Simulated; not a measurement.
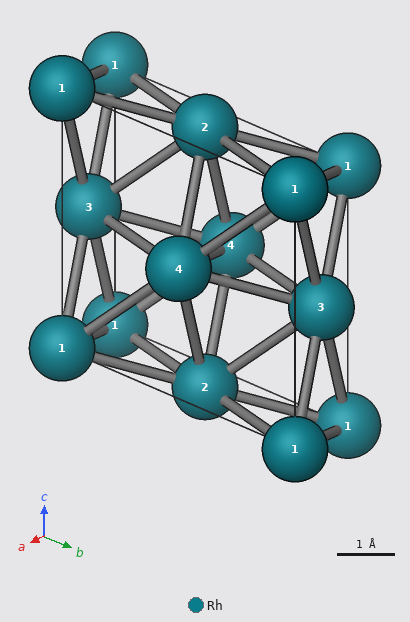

*The input geometry (ball-and-stick view of the reduced cell, seen slightly off an axis; atoms are numbered from 1 in the order of the input). An atom can appear more than once, as a periodic image.*

Near neighbours in the periodic cell (some may lie outside the picture): Rh has 12 Rh at 2.68 Å.

# Run report: Rh, molecular dynamics (part 1 of 2)

The run: molecular dynamics of Rh (Fm-3m, 4 atoms in the cell). Method and program: DFT, PBE, PAW with the program's default frozen-core files, scalar-relativistic, no spin polarisation.

The structure derives from an entry of the Crystallography Open Database. It belongs to a series of runs on one base structure; here: 30 steps of 2.0 fs, thermostat or start set to 1200 K. Figures and captions count atoms from 1; the log counts them from 0 in places.

The input
```yaml
crystal:
  lattice:
    - [0.0, 3.7957, 3.7957]
    - [3.7957, 0.0, 3.7957]
    - [1.89785, 1.89785, 0.0]
  atoms:
    - { symbol: Rh, position: [0.0, 0.0, 0.0] }
    - { symbol: Rh, position: [0.0, 0.5, 0.0] }
    - { symbol: Rh, position: [0.5, 0.0, 0.0] }
    - { symbol: Rh, position: [0.5, 0.5, 0.0] }
kpoints:
  mp_grid: { grid: [4, 4, 8] }
scf:
  occupations: { method: fermi_dirac, width: 0.08 }
hamiltonian:
  xc: pbe
  pseudopotentials: { kind: paw }
output:
  forces: true
  stress: true
md:
  timestep: 2.0
  n_steps: 30
  ensemble: nvt_langevin
  temperature: 1200
  initial_velocities: maxwell_boltzmann
  seed: 510135
```

Hardware: 2 threads of Arm Neoverse V1, 112 GiB of memory available, shared host.

Command:
```bash
dft run input.yaml --threads 2 --pin off --max-ram 4096MiB --backend cpu --events-out ev --progress --plain --runs-dir out
```

Output
```
Warning: md: disabling space-group detection — thermal motion breaks the input geometry's symmetry, so no spatial operation reduces the k-mesh or symmetrises the density; time reversal is kept, so that k and −k are solved as one point where they differ and the mesh holds both, and exact exchange and, on two spinor components, a DFT+U term hold to it where the run has them: on two components no moment then forms, and a state that bears one, which a typed moment (crystal.atoms[].spin; refused beside efield: under a hybrid functional) reaches, can lie lower, under hf by electronvolts; crystal.symmetry.detect: false (a key that needs symmetry detection or time reversal refuses this as the deck is read) with time_reversal: false beside it drops time reversal too
Warning: output.stress: scf.convergence.dr2_threshold = 4e-9 eV (the default of an md: trajectory) is looser than the 4e-10 eV advised for a printed stress (1e-10 eV for each atom of the cell: 4). What an SCF threshold leaves in a stress goes as its square root, and in the free energy as the threshold itself, and one threshold admits the most on a small cell: of the crystals measured, under no hybrid functional and no lock of the moments, on runs that ended without the residual-converged pass, on stresses that held no estimate of that error, the worst erred by over 100 MPa in a component at 1e-7 eV an atom and by under 5 at 1e-10. Set scf.convergence.dr2_threshold to 4e-10 eV or tighter. The threshold is an SCF's pass mark: one that does not reach it within its budget of iterations ends unconverged, or closes short of it on a stop that the run arms, and scf.convergence.dr2_threshold's page says what that costs each kind of run
Engine: dft, aarch64-unknown-linux-gnu
Pseudopotentials: kind: paw
Pseudopotential: Rh, paw, valence charge 17, recommended cutoff 420 eV (normal), Rh.paw
Functional definition: PBE
  parameter kappa = 0.804
  parameter beta = 0.06672455060314922
  exchange = pbe_x(kappa = kappa, mu = beta*pi^2/3)
  correlation = pbe_c(beta = beta)
Crystal: 4 atoms, lattice volume = 54.686 Å³
Basis set: ecut = 420 eV, 1069 PW (Γ), exchange–correlation on 72×72×36 points (8 copies of the dense FFT grid, shifted against one another)
Bands: 41, of which v1, the nominal top of the filled ones, is band 34 counted from 1 (33 counted from 0)
Symmetry: 1 space group operations
k-points: 68 of 128 (time reversal used)
Non-local potential: Rh, projectors of the file, l = 0: 3, l = 1: 2, l = 2: 2, l = 3: 1
PAW form: soft (Blöchl's): semilocal exchange-correlation on the pseudo side does not see the compensation charge
PAW one-centre angular grid: Rh, 590 points (default); XC on 64 Gauss nodes
Initial density: superposition of atomic densities (neutral atoms: chi_scale 0, normalization atom), corrected by the library's trained network
Initial wavefunctions: pseudopotential atomic-orbital guess
Functional: x = pbe(κ = 0.804, μ = 0.2195149727645171), c = pbe(β = 0.06672455060314922)
SCF iter   1: F=—  HF=-25611.468837 eV  |F-HF|=—  |Δ(HF+E_count)|=         —  Δρ=5.52e-3  dr2=8.79e-3  ethr=1.77e-3  ⟨swp⟩=5.5  Hψ=9387  notcnv=0  defer=1
preconditioner: auto → Kerker (q_TF=auto, 2.829 Å⁻¹)  [metal: Δε(μ)=0.090 eV  Ē_g=6.602 eV  σ=0.080 eV  W_gap=0.27  n_scr=22 (ndim 8)  ℏωp=30.1 eV  f_vac=0.000  D(μ)=7.43/eV (n_scr^D=116)]
SCF iter   2: F=—  HF=-25611.469652 eV  |F-HF|=—  |Δ(HF+E_count)|=   8.16e-4  Δρ=2.73e-3  dr2=1.80e-3  ethr=1.29e-5  ⟨swp⟩=2.0  Hψ=4534  notcnv=0  defer=2
SCF iter   3: F=—  HF=-25611.469882 eV  |F-HF|=—  |Δ(HF+E_count)|=   2.30e-4  Δρ=5.24e-4  dr2=6.30e-5  ethr=2.64e-6  ⟨swp⟩=2.0  Hψ=3934  notcnv=0  defer=2
SCF iter   4: F=—  HF=-25611.469919 eV  |F-HF|=—  |Δ(HF+E_count)|=   3.68e-5  Δρ=8.70e-5  dr2=1.78e-6  ethr=9.27e-8  ⟨swp⟩=2.1  Hψ=3923  notcnv=0  defer=2
SCF iter   5: F=—  HF=-25611.469903 eV  |F-HF|=—  |Δ(HF+E_count)|=   1.65e-5  Δρ=2.22e-5  dr2=2.22e-7  ethr=2.61e-9  ⟨swp⟩=2.1  Hψ=5096  notcnv=0  defer=2
SCF iter   6: F=—  HF=-25611.469903 eV  |F-HF|=—  |Δ(HF+E_count)|=   1.99e-8  Δρ=4.61e-6  dr2=7.33e-9  ethr=3.26e-10  ⟨swp⟩=2.0  Hψ=3909  notcnv=0  defer=2
SCF iter   7: F=-25611.469903 eV  HF=-25611.469903 eV  |F-HF|=2.51e-10  |Δ(HF+E_count)|=  3.82e-10  Δρ=1.22e-6  dr2=5.98e-10  ethr=5.88e-12  ⟨swp⟩=3.7  Hψ=7931  notcnv=0
SCF 1 converged in 7 iterations: F = -25611.469903 eV  dr2 = 5.98e-10
  greatest PAW one-centre occupation: 1.000 electrons in one spin orbital (limit 2), on the Rh atom at site 2 (counted from 0), in its partial waves of l = 0
md step     0: t =     0.00 fs  T =   900.0 K  F+E_penalty+E_count = -25611.46990256 eV  E_kin = 0.465336 eV  P_inst = 9.4707 GPa  (7 SCF iters)
Initial density: handed on by an earlier stage of this run
Initial wavefunctions: those handed on with the density
iter 1 solved again at ethr=1.34e-6 eV; its pass at ethr=3.10e-3 eV (dr2=9.13e-4 eV) is discarded
SCF iter   1: F=—  HF=-25611.467813 eV  |F-HF|=—  |Δ(HF+E_count)|=         —  Δρ=2.00e-3  dr2=6.63e-4  ethr=1.34e-6  ⟨swp⟩=2.0  Hψ=13196  notcnv=0
preconditioner: auto → Kerker (q_TF=auto, 2.829 Å⁻¹)  [metal: Δε(μ)=0.089 eV  Ē_g=6.603 eV  σ=0.080 eV  W_gap=0.27  n_scr=22 (ndim 8)  ℏωp=30.1 eV  f_vac=0.000  D(μ)=7.41/eV (n_scr^D=116)]
SCF iter   2: F=—  HF=-25611.467757 eV  |F-HF|=—  |Δ(HF+E_count)|=   5.55e-5  Δρ=1.10e-3  dr2=2.60e-4  ethr=9.75e-7  ⟨swp⟩=1.0  Hψ=2788  notcnv=0
SCF iter   3: F=—  HF=-25611.467723 eV  |F-HF|=—  |Δ(HF+E_count)|=   3.42e-5  Δρ=1.82e-4  dr2=9.20e-6  ethr=3.83e-7  ⟨swp⟩=2.0  Hψ=4005  notcnv=0
SCF iter   4: F=—  HF=-25611.467732 eV  |F-HF|=—  |Δ(HF+E_count)|=   9.17e-6  Δρ=6.46e-5  dr2=1.06e-6  ethr=1.35e-8  ⟨swp⟩=2.4  Hψ=4569  notcnv=0
SCF iter   5: F=—  HF=-25611.467732 eV  |F-HF|=—  |Δ(HF+E_count)|=   3.48e-7  Δρ=2.00e-5  dr2=1.64e-7  ethr=1.57e-9  ⟨swp⟩=2.0  Hψ=4243  notcnv=0
SCF iter   6: F=—  HF=-25611.467732 eV  |F-HF|=—  |Δ(HF+E_count)|=   2.88e-8  Δρ=3.72e-6  dr2=4.11e-9  ethr=2.41e-10  ⟨swp⟩=2.0  Hψ=3950  notcnv=0
SCF iter   7: F=-25611.467732 eV  HF=-25611.467732 eV  |F-HF|=2.91e-11  |Δ(HF+E_count)|=  3.02e-10  Δρ=5.95e-7  dr2=1.41e-10  ethr=5.88e-12  ⟨swp⟩=4.0  Hψ=8331  notcnv=0
SCF 2 converged in 7 iterations: F = -25611.467732 eV  dr2 = 1.41e-10
  greatest PAW one-centre occupation: 1.000 electrons in one spin orbital (limit 2), on the Rh atom at site 0 (counted from 0), in its partial waves of l = 0
md step     1: t =     2.00 fs  T =   813.0 K  F+E_penalty+E_count = -25611.46773190 eV  E_kin = 0.420365 eV  P_inst = 9.4104 GPa  (7 SCF iters)
[... from here on the SCF iterations and repeated set-up lines of each step are left out, up to the last step ...]
SCF 3 converged in 7 iterations: F = -25611.461665 eV  dr2 = 2.37e-10
md step     2: t =     4.00 fs  T =   808.9 K  F+E_penalty+E_count = -25611.46166472 eV  E_kin = 0.418217 eV  P_inst = 9.4836 GPa  (7 SCF iters)
SCF 4 converged in 6 iterations: F = -25611.452432 eV  dr2 = 3.75e-9
md step     3: t =     6.00 fs  T =   720.4 K  F+E_penalty+E_count = -25611.45243196 eV  E_kin = 0.372475 eV  P_inst = 9.5118 GPa  (6 SCF iters)
SCF 5 converged in 7 iterations: F = -25611.439798 eV  dr2 = 2.39e-10
md step     4: t =     8.00 fs  T =   768.7 K  F+E_penalty+E_count = -25611.43979829 eV  E_kin = 0.397451 eV  P_inst = 9.7225 GPa  (7 SCF iters)
SCF 6 converged in 5 iterations: F = -25611.423585 eV  dr2 = 1.57e-9
md step     5: t =    10.00 fs  T =   714.1 K  F+E_penalty+E_count = -25611.42358507 eV  E_kin = 0.369214 eV  P_inst = 9.8753 GPa  (5 SCF iters)
SCF 7 converged in 5 iterations: F = -25611.404563 eV  dr2 = 1.54e-9
md step     6: t =    12.00 fs  T =   826.0 K  F+E_penalty+E_count = -25611.40456270 eV  E_kin = 0.427088 eV  P_inst = 10.2276 GPa  (5 SCF iters)
SCF 8 converged in 5 iterations: F = -25611.382162 eV  dr2 = 1.76e-9
md step     7: t =    14.00 fs  T =   890.2 K  F+E_penalty+E_count = -25611.38216173 eV  E_kin = 0.460283 eV  P_inst = 10.5715 GPa  (5 SCF iters)
SCF 9 converged in 5 iterations: F = -25611.356850 eV  dr2 = 2.69e-9
md step     8: t =    16.00 fs  T =   878.7 K  F+E_penalty+E_count = -25611.35684955 eV  E_kin = 0.454312 eV  P_inst = 10.8729 GPa  (5 SCF iters)
SCF 10 converged in 5 iterations: F = -25611.328252 eV  dr2 = 1.23e-9
md step     9: t =    18.00 fs  T =   890.1 K  F+E_penalty+E_count = -25611.32825193 eV  E_kin = 0.460202 eV  P_inst = 11.2321 GPa  (5 SCF iters)
SCF 11 converged in 7 iterations: F = -25611.295781 eV  dr2 = 7.12e-10
md step    10: t =    20.00 fs  T =   852.0 K  F+E_penalty+E_count = -25611.29578055 eV  E_kin = 0.440508 eV  P_inst = 11.5839 GPa  (7 SCF iters)
SCF 12 converged in 5 iterations: F = -25611.259392 eV  dr2 = 2.42e-9
md step    11: t =    22.00 fs  T =   936.1 K  F+E_penalty+E_count = -25611.25939218 eV  E_kin = 0.483993 eV  P_inst = 12.1043 GPa  (5 SCF iters)
SCF 13 converged in 5 iterations: F = -25611.220017 eV  dr2 = 5.84e-10
md step    12: t =    24.00 fs  T =   833.8 K  F+E_penalty+E_count = -25611.22001704 eV  E_kin = 0.431123 eV  P_inst = 12.4741 GPa  (5 SCF iters)
SCF 14 converged in 5 iterations: F = -25611.178804 eV  dr2 = 1.00e-9
md step    13: t =    26.00 fs  T =   833.9 K  F+E_penalty+E_count = -25611.17880398 eV  E_kin = 0.431180 eV  P_inst = 12.9620 GPa  (5 SCF iters)
SCF 15 converged in 5 iterations: F = -25611.134039 eV  dr2 = 1.05e-9
md step    14: t =    28.00 fs  T =   894.6 K  F+E_penalty+E_count = -25611.13403927 eV  E_kin = 0.462558 eV  P_inst = 13.5399 GPa  (5 SCF iters)
SCF 16 converged in 5 iterations: F = -25611.089168 eV  dr2 = 3.33e-9
md step    15: t =    30.00 fs  T =   823.0 K  F+E_penalty+E_count = -25611.08916784 eV  E_kin = 0.425519 eV  P_inst = 13.9786 GPa  (5 SCF iters)
SCF 17 converged in 5 iterations: F = -25611.050339 eV  dr2 = 1.19e-9
md step    16: t =    32.00 fs  T =   629.4 K  F+E_penalty+E_count = -25611.05033896 eV  E_kin = 0.325417 eV  P_inst = 14.2153 GPa  (5 SCF iters)
SCF 18 converged in 5 iterations: F = -25611.015431 eV  dr2 = 3.27e-10
md step    17: t =    34.00 fs  T =   557.5 K  F+E_penalty+E_count = -25611.01543150 eV  E_kin = 0.288251 eV  P_inst = 14.5211 GPa  (5 SCF iters)
SCF 19 converged in 5 iterations: F = -25610.984773 eV  dr2 = 2.48e-9
md step    18: t =    36.00 fs  T =   557.3 K  F+E_penalty+E_count = -25610.98477342 eV  E_kin = 0.288132 eV  P_inst = 14.8385 GPa  (5 SCF iters)
SCF 20 converged in 5 iterations: F = -25610.961903 eV  dr2 = 7.52e-10
md step    19: t =    38.00 fs  T =   482.9 K  F+E_penalty+E_count = -25610.96190273 eV  E_kin = 0.249687 eV  P_inst = 14.9905 GPa  (5 SCF iters)
SCF 21 converged in 6 iterations: F = -25610.948094 eV  dr2 = 1.52e-9
md step    20: t =    40.00 fs  T =   387.5 K  F+E_penalty+E_count = -25610.94809422 eV  E_kin = 0.200367 eV  P_inst = 15.0221 GPa  (6 SCF iters)
SCF 22 converged in 5 iterations: F = -25610.947620 eV  dr2 = 3.33e-9
md step    21: t =    42.00 fs  T =   307.4 K  F+E_penalty+E_count = -25610.94761959 eV  E_kin = 0.158950 eV  P_inst = 14.9154 GPa  (5 SCF iters)
SCF 23 converged in 5 iterations: F = -25610.963122 eV  dr2 = 9.14e-10
md step    22: t =    44.00 fs  T =   306.4 K  F+E_penalty+E_count = -25610.96312194 eV  E_kin = 0.158444 eV  P_inst = 14.7007 GPa  (5 SCF iters)
SCF 24 converged in 5 iterations: F = -25610.986824 eV  dr2 = 9.78e-10
md step    23: t =    46.00 fs  T =   339.8 K  F+E_penalty+E_count = -25610.98682441 eV  E_kin = 0.175688 eV  P_inst = 14.4214 GPa  (5 SCF iters)
SCF 25 converged in 5 iterations: F = -25611.013835 eV  dr2 = 5.10e-10
md step    24: t =    48.00 fs  T =   380.7 K  F+E_penalty+E_count = -25611.01383491 eV  E_kin = 0.196818 eV  P_inst = 14.1105 GPa  (5 SCF iters)
SCF 26 converged in 5 iterations: F = -25611.044611 eV  dr2 = 3.00e-10
md step    25: t =    50.00 fs  T =   414.2 K  F+E_penalty+E_count = -25611.04461069 eV  E_kin = 0.214141 eV  P_inst = 13.7531 GPa  (5 SCF iters)
SCF 27 converged in 5 iterations: F = -25611.078745 eV  dr2 = 3.34e-9
md step    26: t =    52.00 fs  T =   574.7 K  F+E_penalty+E_count = -25611.07874528 eV  E_kin = 0.297117 eV  P_inst = 13.4943 GPa  (5 SCF iters)
SCF 28 converged in 5 iterations: F = -25611.115628 eV  dr2 = 1.46e-9
md step    27: t =    54.00 fs  T =   736.8 K  F+E_penalty+E_count = -25611.11562779 eV  E_kin = 0.380958 eV  P_inst = 13.2127 GPa  (5 SCF iters)
SCF 29 converged in 5 iterations: F = -25611.151384 eV  dr2 = 6.77e-10
md step    28: t =    56.00 fs  T =   741.0 K  F+E_penalty+E_count = -25611.15138380 eV  E_kin = 0.383119 eV  P_inst = 12.7911 GPa  (5 SCF iters)
SCF 30 converged in 5 iterations: F = -25611.186217 eV  dr2 = 1.28e-9
md step    29: t =    58.00 fs  T =   890.0 K  F+E_penalty+E_count = -25611.18621715 eV  E_kin = 0.460184 eV  P_inst = 12.5301 GPa  (5 SCF iters)
iter 1 solved again at ethr=1.33e-6 eV; its pass at ethr=3.10e-3 eV (dr2=9.01e-4 eV) is discarded
SCF iter   1: F=—  HF=-25611.218340 eV  |F-HF|=—  |Δ(HF+E_count)|=         —  Δρ=2.27e-3  dr2=8.87e-4  ethr=1.33e-6  ⟨swp⟩=2.0  Hψ=13493  notcnv=0
preconditioner: auto → Kerker (q_TF=auto, 2.829 Å⁻¹)  [metal: Δε(μ)=0.009 eV  Ē_g=6.578 eV  σ=0.080 eV  W_gap=0.03  n_scr=22 (ndim 8)  ℏωp=30.1 eV  f_vac=0.000  D(μ)=7.04/eV (n_scr^D=92)]
SCF iter   2: F=—  HF=-25611.218268 eV  |F-HF|=—  |Δ(HF+E_count)|=   7.16e-5  Δρ=1.20e-3  dr2=3.18e-4  ethr=1.31e-6  ⟨swp⟩=1.0  Hψ=2788  notcnv=0
SCF iter   3: F=—  HF=-25611.218230 eV  |F-HF|=—  |Δ(HF+E_count)|=   3.83e-5  Δρ=1.81e-4  dr2=1.43e-5  ethr=4.68e-7  ⟨swp⟩=2.0  Hψ=3885  notcnv=0
SCF iter   4: F=—  HF=-25611.218226 eV  |F-HF|=—  |Δ(HF+E_count)|=   3.81e-6  Δρ=4.22e-5  dr2=9.29e-7  ethr=2.10e-8  ⟨swp⟩=2.3  Hψ=3977  notcnv=0
SCF iter   5: F=—  HF=-25611.218225 eV  |F-HF|=—  |Δ(HF+E_count)|=   4.07e-7  Δρ=1.75e-5  dr2=1.32e-7  ethr=1.37e-9  ⟨swp⟩=2.8  Hψ=5145  notcnv=0
SCF iter   6: F=—  HF=-25611.218225 eV  |F-HF|=—  |Δ(HF+E_count)|=   2.26e-8  Δρ=4.31e-6  dr2=5.61e-9  ethr=1.94e-10  ⟨swp⟩=2.0  Hψ=3849  notcnv=0
SCF iter   7: F=-25611.218225 eV  HF=-25611.218225 eV  |F-HF|=1.42e-10  |Δ(HF+E_count)|=  1.46e-11  Δρ=1.55e-6  dr2=6.52e-10  ethr=5.88e-12  ⟨swp⟩=4.0  Hψ=8837  notcnv=0
SCF 31 converged in 7 iterations: F = -25611.218225 eV  dr2 = 6.52e-10
md step    30: t =    60.00 fs  T =   942.1 K  F+E_penalty+E_count = -25611.21822547 eV  E_kin = 0.487129 eV  P_inst = 12.2085 GPa  (7 SCF iters)
```

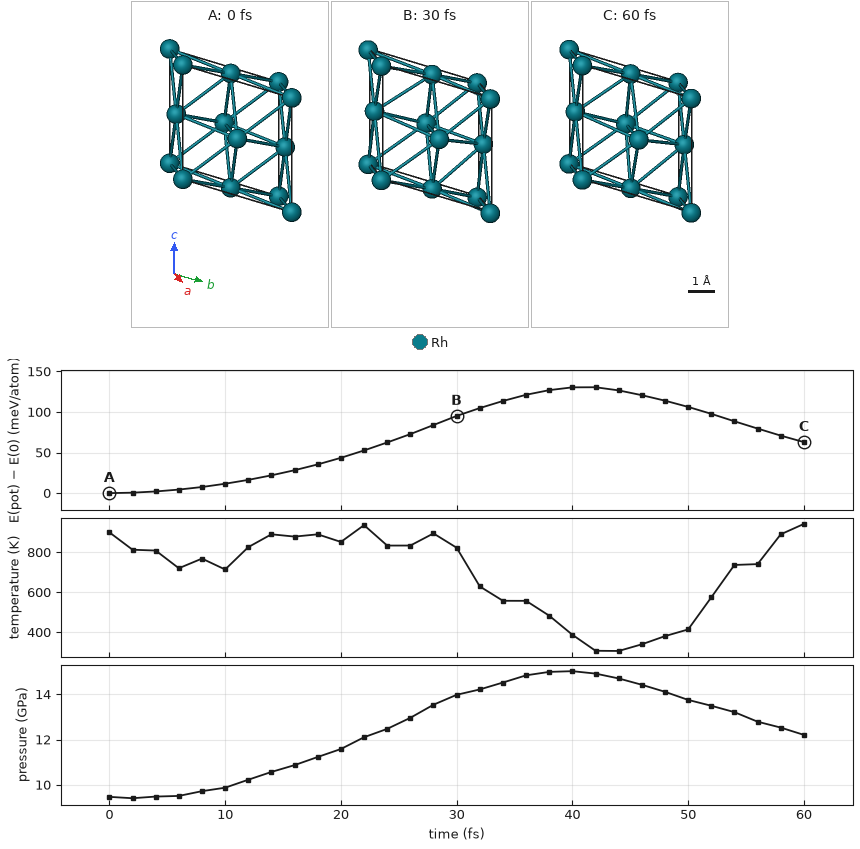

*Frames of the molecular dynamics (ball-and-stick, reduced simulation cell, seen slightly off an axis) above the curves, on which the letters mark them.*

The trajectory kept here has 31 frames over 60 fs. The temperature starts at 900 K, ranges from 306 to 942 K and averages 567 K over the second half. The potential energy ends 62.9 meV/atom above its first value. With the common drift removed, the root-mean-square displacement is 0.12 Å.

```
SCF converged after 7 iterations
Free energy (F): -25611.218225 eV
Harris-Foulkes:  -25611.218225 eV  (|F-HF|=1.42e-10)
Internal energy: -25611.073450 eV  (E = F + TS)
E sigma→0 (E₀):  -25611.145838 eV
Entropy (-TS):   -0.144776 eV (-36.194 meV/atom)
Fermi energy:    22.638304 eV
--- Per-component energies (eV) ---
  E_band       = -329.537952
  E_kinetic    = 2297.054495
  E_local      = -6261.613304  (includes V_loc(G=0)·N_el)
  E_nonlocal   = 1419.499370
  E_hartree    = 2208.322198
  E_xc         = -888.802071
  E_vxc        = -1115.931756  (∫ρ·V_xc dr)
  E_paw        = -14348.241102  (= ΣΔE_a)
  E_vpaw       = -1085.194654  (= ΣTr[D̂ρ^β])
  E_aug_tail   = 0.003480  (compensation charges beyond the density's cutoff)
  E_ewald      = -10037.296515
  E_smearing   = -0.144776  (= −TS)
  E_closure    = 0.000000  (closes the sum)
  Σ components = -25611.218225   (vs F -25611.218225, Δ=0.00e0)
--- Forces (eV/Å), atoms counted from 1 ---
  atom   1  Rh     0.63459308    -0.41251461    -0.73695041
  atom   2  Rh     0.19079573    -0.26780744    -0.04627789
  atom   3  Rh     0.50197798     1.08479286     1.22654619
  atom   4  Rh    -1.32734950    -0.40446529    -0.44332871
  max |Σ_I F_I| component: 1.73e-5 eV/Å
--- Stress (GPa, compression-positive) ---
       10.741359       0.662385       2.253197
        0.662385       9.979965       0.301155
        2.253197       0.301154      13.049904
  P = ⅓ Tr σ = 11.2571 GPa (112.571 kbar)
--- MD trajectory: 30 steps, t = 0.0 → 60.0 fs ---
  final state: T = 942.1 K   F+E_penalty+E_count = -25611.21822547 eV   E_kin = 0.487129 eV
```

File md.tsv
```
# step	time_fs	lagrangian_ev	e_kin_ev	conserved_ev	temperature_k	n_scf	instantaneous_pressure_gpa	pulay_correction_pressure_gpa	volume_ang3	basis_selection	selection_volumetric_strain	selection_max_deviatoric_strain	pulay_correction_read	pulay_correction_kernel_widenings	a_ang	b_ang	c_ang	alpha_deg	beta_deg	gamma_deg	quantum_kinetic_energy_ev	gyration_radius_ang	target_temperature_k	e_deformation_potential
0	0.000000	-2.5611469903e4	4.6533599616e-1	nan	900.0000	7	9.4706665600e0	1.1928811367e-1	nan	nan	nan	nan	nan	nan	nan	nan	nan	nan	nan	nan	nan	nan	nan	0.0000000000e0
1	2.000000	-2.5611467732e4	4.2036528017e-1	nan	813.0228	7	9.4104091077e0	1.1933075460e-1	nan	nan	nan	nan	nan	nan	nan	nan	nan	nan	nan	nan	nan	nan	nan	0.0000000000e0
2	4.000000	-2.5611461665e4	4.1821733254e-1	nan	808.8684	7	9.4835820338e0	1.1945131960e-1	nan	nan	nan	nan	nan	nan	nan	nan	nan	nan	nan	nan	nan	nan	nan	0.0000000000e0
3	6.000000	-2.5611452432e4	3.7247529332e-1	nan	720.3994	6	9.5118120998e0	1.1963402524e-1	nan	nan	nan	nan	nan	nan	nan	nan	nan	nan	nan	nan	nan	nan	nan	0.0000000000e0
4	8.000000	-2.5611439798e4	3.9745111943e-1	nan	768.7048	7	9.7224987243e0	1.1988423360e-1	nan	nan	nan	nan	nan	nan	nan	nan	nan	nan	nan	nan	nan	nan	nan	0.0000000000e0
5	10.000000	-2.5611423585e4	3.6921409220e-1	nan	714.0919	5	9.8752792554e0	1.2020341460e-1	nan	nan	nan	nan	nan	nan	nan	nan	nan	nan	nan	nan	nan	nan	nan	0.0000000000e0
6	12.000000	-2.5611404563e4	4.2708756528e-1	nan	826.0242	5	1.0227588908e1	1.2056278402e-1	nan	nan	nan	nan	nan	nan	nan	nan	nan	nan	nan	nan	nan	nan	nan	0.0000000000e0
7	14.000000	-2.5611382162e4	4.6028262485e-1	nan	890.2263	5	1.0571506999e1	1.2097551516e-1	nan	nan	nan	nan	nan	nan	nan	nan	nan	nan	nan	nan	nan	nan	nan	0.0000000000e0
8	16.000000	-2.5611356850e4	4.5431160789e-1	nan	878.6779	5	1.0872905660e1	1.2143176396e-1	nan	nan	nan	nan	nan	nan	nan	nan	nan	nan	nan	nan	nan	nan	nan	0.0000000000e0
9	18.000000	-2.5611328252e4	4.6020211285e-1	nan	890.0706	5	1.1232116360e1	1.2192774544e-1	nan	nan	nan	nan	nan	nan	nan	nan	nan	nan	nan	nan	nan	nan	nan	0.0000000000e0
10	20.000000	-2.5611295781e4	4.4050760158e-1	nan	851.9797	7	1.1583937152e1	1.2247196553e-1	nan	nan	nan	nan	nan	nan	nan	nan	nan	nan	nan	nan	nan	nan	nan	0.0000000000e0
11	22.000000	-2.5611259392e4	4.8399321265e-1	nan	936.0847	5	1.2104277764e1	1.2306281756e-1	nan	nan	nan	nan	nan	nan	nan	nan	nan	nan	nan	nan	nan	nan	nan	0.0000000000e0
12	24.000000	-2.5611220017e4	4.3112330083e-1	nan	833.8297	5	1.2474110002e1	1.2368679046e-1	nan	nan	nan	nan	nan	nan	nan	nan	nan	nan	nan	nan	nan	nan	nan	0.0000000000e0
13	26.000000	-2.5611178804e4	4.3118016315e-1	nan	833.9397	5	1.2962035976e1	1.2430436291e-1	nan	nan	nan	nan	nan	nan	nan	nan	nan	nan	nan	nan	nan	nan	nan	0.0000000000e0
```

Run time: the run behind this (4 atoms in its input) took 3 min (wall time) on 2 threads of Arm Neoverse V1. The machine was shared, and the program was a development build.
